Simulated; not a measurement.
# C7H12: a spread of methods and bases

How do the results and run time of C7H12 respond when the settings are drawn wide?

The runs use an electronic-structure code, Gaussian basis; the settings change from run to run.

## (1) The geometry

An earlier PBE0-D4 in a triple-zeta def2 set relaxation fixed the geometry.

SMILES `CCC#CCCC`, 19 atoms, charge 0, spin multiplicity 1.

Atoms are counted from 1 here; the program's logs count them from 0.

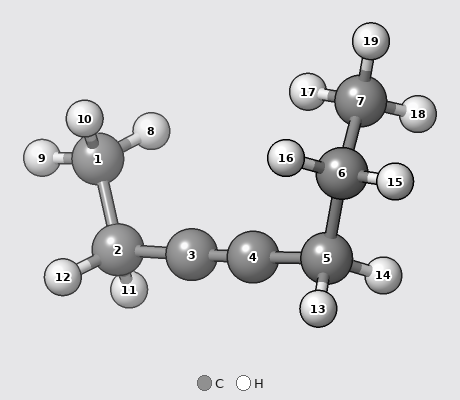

The geometry (carbon grey, hydrogen white); atoms are numbered from 1 in the order of the file.

## (2) BHLYP/ANO-RCC-VTZP

Options: charge +1, multiplicity 2, a point charge of 1.00 e beside it, D3(BJ) dispersion.

Contents of in.yaml:

```yaml
crystal:
  periodic: [false, false, false]
  atoms:
    - {symbol: C, position_ang: [2.319501, -1.211854, 1.433072]}
    - {symbol: C, position_ang: [2.235492, -1.338099, -0.085788]}
    - {symbol: C, position_ang: [1.040878, -0.718217, -0.637747]}
    - {symbol: C, position_ang: [0.044107, -0.201799, -1.070754]}
    - {symbol: C, position_ang: [-1.159376, 0.443616, -1.572317]}
    - {symbol: C, position_ang: [-1.702179, 1.520944, -0.629904]}
    - {symbol: C, position_ang: [-2.119591, 0.973080, 0.722073]}
    - {symbol: H, position_ang: [1.460417, -1.687996, 1.909009]}
    - {symbol: H, position_ang: [3.228227, -1.687384, 1.808457]}
    - {symbol: H, position_ang: [2.330935, -0.162780, 1.734088]}
    - {symbol: H, position_ang: [2.254872, -2.395767, -0.370336]}
    - {symbol: H, position_ang: [3.121107, -0.884779, -0.544185]}
    - {symbol: H, position_ang: [-0.947795, 0.885806, -2.551686]}
    - {symbol: H, position_ang: [-1.932785, -0.315867, -1.738848]}
    - {symbol: H, position_ang: [-2.554932, 2.003156, -1.118312]}
    - {symbol: H, position_ang: [-0.936729, 2.291842, -0.499316]}
    - {symbol: H, position_ang: [-1.275722, 0.495140, 1.224930]}
    - {symbol: H, position_ang: [-2.910281, 0.224605, 0.616034]}
    - {symbol: H, position_ang: [-2.496127, 1.766350, 1.371509]}
basis:
  gaussian: {orbitals: ANO-RCC-VTZP, point_charges: [{charge: 1.00, position_ang: [6.424, -0.222, -0.217]}]}
total_charge: 1
magnetization: {spin_polarized: true, initial_magnetization: 1}
hamiltonian: {xc: {name: BHLYP}, dispersion: d3bj}
output: {forces: true}
```

Launch:

```console
$ dft run in.yaml --threads 2 --pin off --events-out ev --progress --plain --max-ram 32768MiB --backend cuda --devices 0, --max-vram 18GiB
```

Standard output, cut to the lines that bear on the results:

```text
Functional definition: BHLYP
  name "BHLYP"
  cite "Becke, J. Chem. Phys. 98, 1372 (1993) doi:10.1063/1.464304"
  cite "Becke, Phys. Rev. A 38, 3098 (1988) doi:10.1103/PhysRevA.38.3098"
  cite "Lee, Yang & Parr, Phys. Rev. B 37, 785 (1988) doi:10.1103/PhysRevB.37.785"
[...]
2485 factors; their error is unknown
[...]
mean field -7443.22353665 eV, -273.5334197736 hartree, gradient 2.8e-6 eV, S^2 0.753409; 2 other end points of the search recorded, 0 dependent functions left out
[...]
reference -7443.22377711 eV, -273.5334286106 hartree; 27, 26 occupied and 351, 352 virtual orbitals, 2485 factors
Total energy: -7443.71968096 eV, -273.5516527409 hartree
Relativity: scalar
Atom 0 at     2.319501    -1.211854     1.433072 Å, force    -0.365190     0.174534     0.754914 eV/Å
Atom 1 at     2.235492    -1.338099    -0.085788 Å, force     0.222466     0.209775    -0.552606 eV/Å
Atom 2 at     1.040878    -0.718217    -0.637747 Å, force     3.111391    -1.715584     1.380461 eV/Å
Atom 3 at     0.044107    -0.201799    -1.070754 Å, force    -3.701888     1.873548    -1.484611 eV/Å
Atom 4 at    -1.159376     0.443616    -1.572317 Å, force     0.718164    -0.973677    -1.035719 eV/Å
Atom 5 at    -1.702179     1.520944    -0.629904 Å, force    -0.241448     1.139887     1.050748 eV/Å
Atom 6 at    -2.119591     0.973080     0.722073 Å, force    -0.105054    -0.297767     0.120827 eV/Å
Atom 7 at     1.460417    -1.687996     1.909009 Å, force     0.360693     0.123510    -0.118348 eV/Å
Atom 8 at     3.228227    -1.687384     1.808457 Å, force    -0.347335     0.067181    -0.249631 eV/Å
Atom 9 at     2.330935    -0.162780     1.734088 Å, force    -0.002246    -0.330912    -0.078635 eV/Å
Atom 10 at     2.254872    -2.395767    -0.370336 Å, force    -0.295957     0.217908     0.009370 eV/Å
Atom 11 at     3.121107    -0.884779    -0.544185 Å, force    -0.441015    -0.074719    -0.049460 eV/Å
Atom 12 at    -0.947795     0.885806    -2.551686 Å, force     0.148245    -0.083949     0.375677 eV/Å
Atom 13 at    -1.932785    -0.315867    -1.738848 Å, force     0.266404     0.062446     0.321355 eV/Å
Atom 14 at    -2.554932     2.003156    -1.118312 Å, force     0.426017    -0.362617    -0.052891 eV/Å
Atom 15 at    -0.936729     2.291842    -0.499316 Å, force    -0.264820    -0.256216    -0.150885 eV/Å
Atom 16 at    -1.275722     0.495140     1.224930 Å, force    -0.252021     0.144250    -0.010517 eV/Å
Atom 17 at    -2.910281     0.224605     0.616034 Å, force     0.253463     0.264388     0.074504 eV/Å
Atom 18 at    -2.496127     1.766350     1.371509 Å, force     0.149065    -0.237090    -0.301644 eV/Å
Dipole moment:    -0.101939    -0.172824    -0.341139 e Å
```

Wall time 20 s (1 × H100 (card shared with other runs) with 2 threads of AMD EPYC 7R13, shared host); peak host memory 1.4 GiB.

Largest force 4.407 eV/Å, ⟨S²⟩ 0.753.

## (3) PBE0/cc-pVDZ

Options: multiplicity 3, coordinates scaled by 1.12, a grid of angular degree 11, D3(BJ) dispersion, relativity set to none.

Contents of in.yaml:

```yaml
crystal:
  periodic: [false, false, false]
  atoms:
    - {symbol: C, position_ang: [2.597841, -1.357277, 1.605041]}
    - {symbol: C, position_ang: [2.503751, -1.498671, -0.096082]}
    - {symbol: C, position_ang: [1.165783, -0.804403, -0.714276]}
    - {symbol: C, position_ang: [0.049400, -0.226014, -1.199244]}
    - {symbol: C, position_ang: [-1.298501, 0.496850, -1.760995]}
    - {symbol: C, position_ang: [-1.906441, 1.703458, -0.705492]}
    - {symbol: C, position_ang: [-2.373942, 1.089850, 0.808722]}
    - {symbol: H, position_ang: [1.635667, -1.890556, 2.138091]}
    - {symbol: H, position_ang: [3.615615, -1.889870, 2.025472]}
    - {symbol: H, position_ang: [2.610647, -0.182313, 1.942179]}
    - {symbol: H, position_ang: [2.525456, -2.683259, -0.414776]}
    - {symbol: H, position_ang: [3.495640, -0.990952, -0.609487]}
    - {symbol: H, position_ang: [-1.061530, 0.992103, -2.857889]}
    - {symbol: H, position_ang: [-2.164719, -0.353771, -1.947510]}
    - {symbol: H, position_ang: [-2.861524, 2.243534, -1.252510]}
    - {symbol: H, position_ang: [-1.049137, 2.566863, -0.559234]}
    - {symbol: H, position_ang: [-1.428809, 0.554557, 1.371921]}
    - {symbol: H, position_ang: [-3.259514, 0.251557, 0.689958]}
    - {symbol: H, position_ang: [-2.795662, 1.978312, 1.536090]}
basis:
  gaussian: {orbitals: cc-pVDZ, final_grid: {core_spheres: 5, valence_spheres: 4, degree: 11}}
magnetization: {spin_polarized: true, initial_magnetization: 2}
hamiltonian: {xc: {name: PBE0}, dispersion: d3bj, pseudopotentials: {relativity: none}}
output: {forces: true}
```

Launch:

```console
$ dft run in.yaml --threads 2 --pin off --events-out ev --progress --plain --max-ram 32768MiB --backend cpu
```

Standard output, cut to the lines that bear on the results:

```text
Functional definition: PBE0
  name "PBE0"
  cite "Adamo & Barone, J. Chem. Phys. 110, 6158 (1999) doi:10.1063/1.478522"
  cite "Perdew, Burke & Ernzerhof, Phys. Rev. Lett. 77, 3865 (1996) doi:10.1103/PhysRevLett.77.3865"
  parent pbe
[...]
1443 factors; integrals over basis functions are off by at most 1.4e-3 eV
[...]
mean field -7435.42438935 eV, -273.2468063969 hartree, gradient 8.7e-8 eV, S^2 2.012256; 2 other end points of the search recorded, 0 dependent functions left out
[...]
reference -7435.42439975 eV, -273.2468067792 hartree; 28, 26 occupied and 130, 132 virtual orbitals, 1443 factors
Total energy: -7435.72505225 eV, -273.2578555548 hartree
Atom 0 at     2.597841    -1.357277     1.605041 Å, force     0.000949     0.086720     0.303801 eV/Å
Atom 1 at     2.503751    -1.498671    -0.096082 Å, force    -0.887581     0.497617    -0.428048 eV/Å
[...]
Atom 9 at     2.610647    -0.182313     1.942179 Å, force    -0.058069    -2.900520    -0.950561 eV/Å
Atom 10 at     2.525456    -2.683259    -0.414776 Å, force    -0.166434     2.839975     0.889079 eV/Å
Atom 11 at     3.495640    -0.990952    -0.609487 Å, force    -2.543193    -1.076207     1.283690 eV/Å
Atom 12 at    -1.061530     0.992103    -2.857889 Å, force    -0.467690    -1.030889     2.744667 eV/Å
Atom 13 at    -2.164719    -0.353771    -1.947510 Å, force     2.197796     2.064042     0.648075 eV/Å
Atom 14 at    -2.861524     2.243534    -1.252510 Å, force     2.239491    -1.355697     1.287218 eV/Å
Atom 15 at    -1.049137     2.566863    -0.559234 Å, force    -2.031371    -2.236596    -0.372824 eV/Å
Atom 16 at    -1.428809     0.554557     1.371921 Å, force    -2.262714     1.304509    -1.476880 eV/Å
Atom 17 at    -3.259514     0.251557     0.689958 Å, force     2.160254     2.065167     0.229651 eV/Å
Atom 18 at    -2.795662     1.978312     1.536090 Å, force     1.041374    -2.139536    -1.878636 eV/Å
Dipole moment:    -0.004806     0.009079     0.018149 e Å
```

It took 15 s on 2 threads of AMD EPYC 7R13, shared host; peak memory 0.57 GiB.

Largest force 4.181 eV/Å, dipole 0.10 D, ⟨S²⟩ 2.012.

## (4) PBE0-DH/6-31G*

Contents of in.yaml:

```yaml
crystal:
  periodic: [false, false, false]
  atoms:
    - {symbol: C, position_ang: [2.319501, -1.211854, 1.433072]}
    - {symbol: C, position_ang: [2.235492, -1.338099, -0.085788]}
    - {symbol: C, position_ang: [1.040878, -0.718217, -0.637747]}
    - {symbol: C, position_ang: [0.044107, -0.201799, -1.070754]}
    - {symbol: C, position_ang: [-1.159376, 0.443616, -1.572317]}
    - {symbol: C, position_ang: [-1.702179, 1.520944, -0.629904]}
    - {symbol: C, position_ang: [-2.119591, 0.973080, 0.722073]}
    - {symbol: H, position_ang: [1.460417, -1.687996, 1.909009]}
    - {symbol: H, position_ang: [3.228227, -1.687384, 1.808457]}
    - {symbol: H, position_ang: [2.330935, -0.162780, 1.734088]}
    - {symbol: H, position_ang: [2.254872, -2.395767, -0.370336]}
    - {symbol: H, position_ang: [3.121107, -0.884779, -0.544185]}
    - {symbol: H, position_ang: [-0.947795, 0.885806, -2.551686]}
    - {symbol: H, position_ang: [-1.932785, -0.315867, -1.738848]}
    - {symbol: H, position_ang: [-2.554932, 2.003156, -1.118312]}
    - {symbol: H, position_ang: [-0.936729, 2.291842, -0.499316]}
    - {symbol: H, position_ang: [-1.275722, 0.495140, 1.224930]}
    - {symbol: H, position_ang: [-2.910281, 0.224605, 0.616034]}
    - {symbol: H, position_ang: [-2.496127, 1.766350, 1.371509]}
basis:
  gaussian: {orbitals: "6-31G*"}
hamiltonian: {xc: {name: PBE0-DH}}
```

The command is unchanged.

Standard output, cut to the lines that bear on the results:

```text
Functional definition: PBE0-DH
  name "PBE0-DH"
  cite "Brémond & Adamo, J. Chem. Phys. 135, 024106 (2011) doi:10.1063/1.3604569"
  cite "Perdew, Burke & Ernzerhof, Phys. Rev. Lett. 77, 3865 (1996) doi:10.1103/PhysRevLett.77.3865"
[...]
1395 factors; integrals over basis functions are off by at most 6.3e-4 eV
[...]
mean field -7439.86968845 eV, -273.4101681257 hartree, gradient 2.4e-6 eV, S^2 0.000000; 0 other end points of the search recorded, 0 dependent functions left out
7 core orbitals not correlated: weight in the atoms' cores, before any rotation towards them, 1.000 or more for the frozen orbitals, at most 0.000 for the correlated occupied ones
reference -7439.86970220 eV, -273.4101686312 hartree; 20, 20 occupied and 102, 102 virtual orbitals, 1395 factors
second order -30.48097289 eV of doubles, -0.00000000 eV of singles
Total energy: -7443.67982382 eV, -273.5501880178 hartree
```

Run time: 4.3 s. Hardware: 2 threads of AMD EPYC 7R13, shared host; peak memory 0.34 GiB.

## (5) BHLYP/ANO-RCC-VTZP

Set apart from the defaults: charge -1, multiplicity 2, D3(BJ) with three-body dispersion.

in.yaml: that of step 4 with these lines changed.

```diff
@@ -23,3 +23,6 @@
 basis:
-  gaussian: {orbitals: "6-31G*"}
-hamiltonian: {xc: {name: PBE0-DH}}
+  gaussian: {orbitals: ANO-RCC-VTZP}
+total_charge: -1
+magnetization: {spin_polarized: true, initial_magnetization: 1}
+hamiltonian: {xc: {name: BHLYP}, dispersion: d3bjatm}
+output: {forces: true}
```

Launch:

```console
$ dft run in.yaml --threads 2 --pin off --events-out ev --progress --plain --max-ram 32768MiB --backend cuda --devices 0, --max-vram 18GiB
```

Standard output, cut to the lines that bear on the results:

```text
Functional definition: BHLYP
  name "BHLYP"
  cite "Becke, J. Chem. Phys. 98, 1372 (1993) doi:10.1063/1.464304"
  cite "Becke, Phys. Rev. A 38, 3098 (1988) doi:10.1103/PhysRevA.38.3098"
  cite "Lee, Yang & Parr, Phys. Rev. B 37, 785 (1988) doi:10.1103/PhysRevB.37.785"
[...]
2485 factors; their error is unknown
[...]
mean field -7453.68357453 eV, -273.9178190758 hartree, gradient 5.8e-6 eV, S^2 0.750129; 18 other end points of the search recorded, 0 dependent functions left out
[...]
reference -7453.68375481 eV, -273.9178257009 hartree; 28, 27 occupied and 350, 351 virtual orbitals, 2485 factors
Total energy: -7454.17871081 eV, -273.9360149983 hartree
Relativity: scalar
Atom 0 at     2.319501    -1.211854     1.433072 Å, force    -0.006746     0.029470     0.212202 eV/Å
Atom 1 at     2.235492    -1.338099    -0.085788 Å, force     0.255377    -0.182282    -0.111726 eV/Å
[...]
Atom 9 at     2.330935    -0.162780     1.734088 Å, force     0.006974    -0.288514    -0.078164 eV/Å
Atom 10 at     2.254872    -2.395767    -0.370336 Å, force     0.002797     0.344524     0.097691 eV/Å
Atom 11 at     3.121107    -0.884779    -0.544185 Å, force    -0.246655    -0.128138     0.148125 eV/Å
Atom 12 at    -0.947795     0.885806    -2.551686 Å, force    -0.063010    -0.117596     0.271143 eV/Å
Atom 13 at    -1.932785    -0.315867    -1.738848 Å, force     0.237354     0.247883     0.051031 eV/Å
Atom 14 at    -2.554932     2.003156    -1.118312 Å, force     0.233069    -0.139341     0.152049 eV/Å
Atom 15 at    -0.936729     2.291842    -0.499316 Å, force    -0.247209    -0.236728    -0.038103 eV/Å
Atom 16 at    -1.275722     0.495140     1.224930 Å, force    -0.254686     0.148940    -0.166573 eV/Å
Atom 17 at    -2.910281     0.224605     0.616034 Å, force     0.209816     0.221893     0.038260 eV/Å
Atom 18 at    -2.496127     1.766350     1.371509 Å, force     0.073058    -0.168761    -0.139285 eV/Å
Dipole moment:    -0.124877     0.049769    -0.357539 e Å
```

Run time: 33 s. Hardware: 1 × H100 (card shared with other runs) with 2 threads of AMD EPYC 7R13, shared host; peak host memory 1.4 GiB.

Largest force 1.494 eV/Å, ⟨S²⟩ 0.750.

(Continued in part 2 of 2.)
